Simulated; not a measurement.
# The complex V_P-Be_B in BP (F-43m) at charge 0, part 2 of 2

Wanted: the geometry of V_P-Be_B at charge 0 in BP (F-43m), and the states that it brings. We take a cell of 54 host atoms with 1 site emptied and Be put on another atom's site.

Plane-wave PAW DFT, r2SCAN; relaxation and single points of a defect supercell.

So far: The structure; Geometry, r2SCAN.

### Step 3. Single point on the relaxed structure

Level of this step: plane-wave PAW DFT, r2SCAN; single point of a neutral defect supercell on the structure relaxed with r2SCAN; PAW set soft_1.

This run also reports how far each state near the gap is spread.

Input file q0.point/input.yaml:

```yaml
crystal:
  checkpoint: "../q0.relax.run"
  host: checkpoint
basis:
  ecutwfc: 500
  xc_grid: 2
hamiltonian:
  xc: r2scan
  pseudopotentials: { kind: paw, paw: { folder: soft_1 } }
kpoints:
  mp_grid: { grid: [2, 2, 2], shift: [0.5, 0.5, 0.5] }
scf:
  occupations: { method: fixed }
  max_iter: 60
output:
  forces: true
  eigenvalues: true
  charged_corrections:
    epsilon: 9.31
    static_epsilon: 9.42
    defect_position: [0.291667, 0.625, 0.625]
  eigenstates: { localisation: true }
  populations: true
  band_densities: [{ bands: [v1, v1] }, { bands: [c1, c1] }]
  write_density: true
  write_potential: true
  volumetric_format: npy
checkpoint:
  read: "../q0.relax.run"
  write: "../q0.point.run"
  compress: false
  write_wavefunctions: false
  write_every: 100000
```

Started as:

```
> dft run input.yaml --threads 4 --pin off --max-ram 7536MiB --backend cpu --events-out ev --progress --plain --runs-dir out
```

Numbers of over 12 decimals in the logs are rounded to 6 here.

The program printed:

```text
[...]
crystal.checkpoint: the structure is that of <dir>, a `relax` run, at its step 5: its result, under r2scan at a charge of 0 e; 53 atoms read, 0 with a starting moment; crystal.structure_sha256 for this input is
[...]
Crystal: 53 atoms, lattice volume = 630.129 Å³
Basis set: ecut = 500 eV, 16049 PW (Γ), exchange–correlation on 144×144×144 points (8 copies of the dense FFT grid, shifted against one another)
Bands: 158, of which v1, the nominal top of the filled ones, is band 105 counted from 1 (104 counted from 0)
Symmetry: 1 space group operations
[...]
k-points: 4 of 8 (time reversal used)
[...]
SCF iter   1: F=—  HF=-23922.967615 eV  |F-HF|=—  |Δ(HF+E_count)|=         —  Δρ=7.61e-7  dr2=3.73e-9  dr2_τ=1.94e-10  ethr=5.63e-12  ⟨swp⟩=3.0  Hψ=1481  notcnv=0
[...]
SCF iter   2: F=-23922.967615 eV  HF=-23922.967615 eV  |F-HF|=9.02e-10  |Δ(HF+E_count)|=   1.45e-9  Δρ=4.89e-7  dr2=1.58e-9  dr2_τ=2.02e-11  ethr=1.78e-12  ⟨swp⟩=8.0  Hψ=2816  notcnv=0
SCF 1 converged in 2 iterations: F = -23922.967615 eV  dr2 = 1.58e-9
[...]
SCF converged after 2 iterations
Free energy (F): -23922.967615 eV
[...]
Internal energy: -23922.967615 eV  (E = F + TS)
E sigma→0 (E₀):  -23922.967615 eV
Fermi energy:    8.597907 eV
[...]
--- Forces (eV/Å), atoms counted from 1 ---
  atom   1  B     -0.00021601    -0.00034350    -0.00057245
  atom   2  P     -0.00027165    -0.00003711     0.00037782
  [... 3 atoms left out ...]
  atom   6  P     -0.00016375    -0.00091957     0.00167306
  [... 4 atoms left out ...]
  atom  11  P      0.00076384     0.00070036     0.00121558
  [... 3 atoms left out ...]
  atom  15  P     -0.00013282     0.00094364    -0.00035011
  atom  16  B      0.00021868     0.00027701     0.00035276
  [... 4 atoms left out ...]
  atom  21  P      0.00199574    -0.00093433     0.00005144
  [... 3 atoms left out ...]
  atom  25  P      0.00135388    -0.00033524    -0.00075529
  [... 1 atom left out ...]
  atom  27  P     -0.00052631    -0.00008255    -0.00073879
  atom  28  B     -0.00003330     0.00061165    -0.00200286
  [... 3 atoms left out ...]
  atom  32  B     -0.00140808    -0.00202460     0.00239865
  [... 1 atom left out ...]
  atom  34  Be     0.00054332    -0.00033194    -0.00083283
  [... 19 atoms left out ...]
  max |Σ_I F_I| component: 4.98e-3 eV/Å
--- Band table (eV) ---
[...]
[... further k-points left out ...]
--- Löwdin populations: 53 sites ---
  site symbol       q [e]
     0      B      3.6285
     1      P      4.2888
  [... 3 atoms left out ...]
     5      P      4.2886
  [... 4 atoms left out ...]
    10      P      4.8277
  [... 3 atoms left out ...]
    14      P      4.8277
    15      B      3.5432
  [... 4 atoms left out ...]
    20      P      4.2885
  [... 3 atoms left out ...]
    24      P      4.2885
  [... 1 atom left out ...]
    26      P      4.8277
    27      B      3.5434
  [... 3 atoms left out ...]
    31      B      3.5438
  [... 1 atom left out ...]
    33     Be      0.6001
  [... 19 atoms left out ...]
  spilling = 0.010035 (of n_electrons = 210.000000)
--- Band densities, each state counted as filled ---
  window                                       electrons  max residual (eV)  cut levels
  bands: [v1, v1]                               2.000000             1.5e-9           1
  bands: [c1, c1]                               2.000000             3.0e-5           1
```

It took 27 s on 4 threads of Arm Neoverse V1, shared host; peak memory 2.5 GiB; 1.8 min of CPU time.

From eigenstates.tsv, first k-point; energies on the run's zero. The participation number counts the atoms that a state is spread over, of 53; bands count from 0.

```tsv
spin	band	energy (eV)	occupation	participation	largest share on	share
both	99	7.472	2.00	16.5	B28	0.12
both	100	7.757	2.00	49.8	Be34	0.03
both	101	7.872	2.00	34.0	P11	0.08
both	102	7.873	2.00	34.0	P27	0.09
both	103	8.598	2.00	28.5	P27	0.09
both	104	8.598	2.00	28.5	P11	0.07
both	105	10.444	0.00	9.1	B16	0.28
both	106	10.445	0.00	9.1	B32	0.26
both	107	10.826	0.00	51.4	P35	0.02
both	108	10.850	0.00	47.0	B32	0.05
both	109	10.850	0.00	47.0	B28	0.04
```

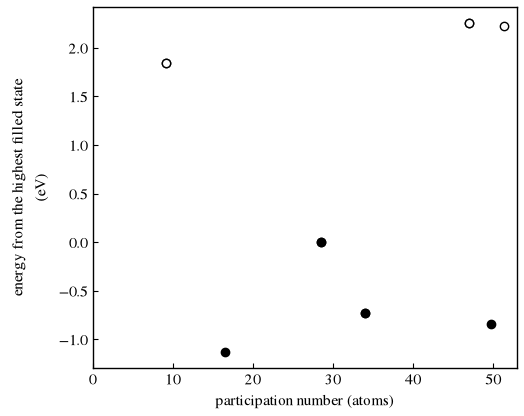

States next to the filling edge at the first k-point: energy against spread. Filled marks are occupied, open marks empty.

Under r2SCAN at the first k-point of a 2×2×2 shifted mesh, the highest filled state is spread over 28 of 53 atoms, and the lowest empty one, 1.85 eV above it, is spread over 9 of 53 atoms.

Löwdin populations of the atoms near the centre, and their excess over far atoms of the same element, which can also hold differences between inequivalent host sites (the log counts sites from 0):

```tsv
atom	distance from the centre (Å)	electrons	excess
Be34	0.76	0.600	-
P27	2.48	4.828	0.530
P11	2.49	4.828	0.530
P15	2.49	4.828	0.530
B28	2.57	3.543	-0.082
B32	2.57	3.544	-0.082
B16	2.58	3.543	-0.082
P21	3.33	4.289	-0.010
```

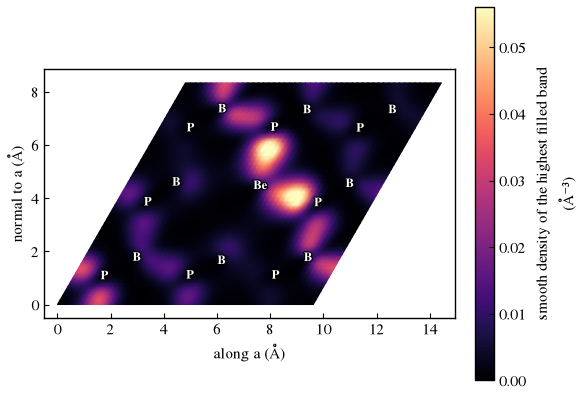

Smooth density of the highest filled band in the ac plane at fractional y = 0.625, through the centre, with atoms of P and B and Be within 0.45 Å of it.

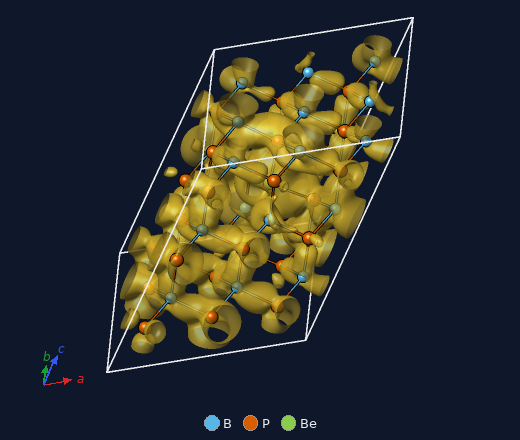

Surface of smooth density of the highest filled band = 0.0043 Å⁻³, which holds about 70 % of the integral of its size.

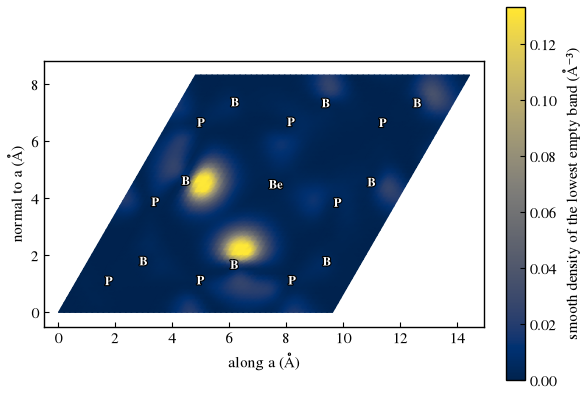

Smooth density of the lowest empty band in the ac plane at fractional y = 0.625, through the centre, with atoms of P and B and Be within 0.45 Å of it.

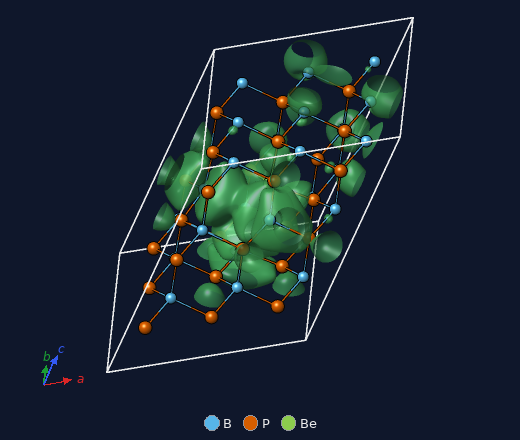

Surface of smooth density of the lowest empty band = 0.0057 Å⁻³, which holds about 70 % of the integral of its size.

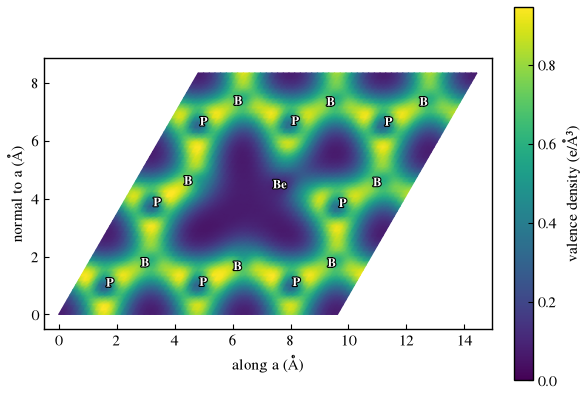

Valence density in the ac plane at fractional y = 0.625, through the centre, with atoms of P and B and Be within 0.45 Å of it. It is the smooth field of the valence electrons, not physical close to the nuclei.

### Step 4. Outcome

```
charge                                                                 : 0
total moment                                                           : none, the run has no spin polarisation
energy gained in the first finished relaxation of this state as set up : 1.76 eV, from the randomly displaced start
largest displacement from the ideal sites                              : 0.23 Å
atoms nearest to the centre                                            : Be 0.76, P 2.48, P 2.49, P 2.49, B 2.57, B 2.57, B 2.58 Å
highest filled state at the first k-point                              : spread over 28 of 53 atoms
lowest empty state at the first k-point                                : 1.85 eV above it, spread over 9 of 53 atoms
```

In words: At charge 0 the cell relaxes by 1.76 eV from its start (a figure that depends in part on that start) in its first finished relaxation; after the last one (r2SCAN) atoms stand up to 0.23 Å from the ideal sites; at the first k-point the highest filled state is spread over 28 of 53 atoms and the lowest empty one lies 1.85 eV above it. The energy fell by 1.760 eV from the randomly displaced start; against the sites as typed, Be34 ends farthest off, by 0.23 Å, once the mean shift is taken out. What this leaves open: r2SCAN makes the gap too small and tends to spread out bound carriers.

[Logs are printed without paths, hosts, clocks, repeated set-up lines and the standing remarks that a program may print on its own settings, such as how far it seeks lower states.]

[Hosts, paths, dates, database ids (printed as entryN), source tags and the programs' standing remarks are cut or masked in the printed files.]

[A defect's name tells the site on which it was built; relaxed atoms can leave that site.]

[For some hosts the program warned that the k-mesh of the response run may be too coarse for force constants and the static dielectric constant; such warnings are not shown here.]
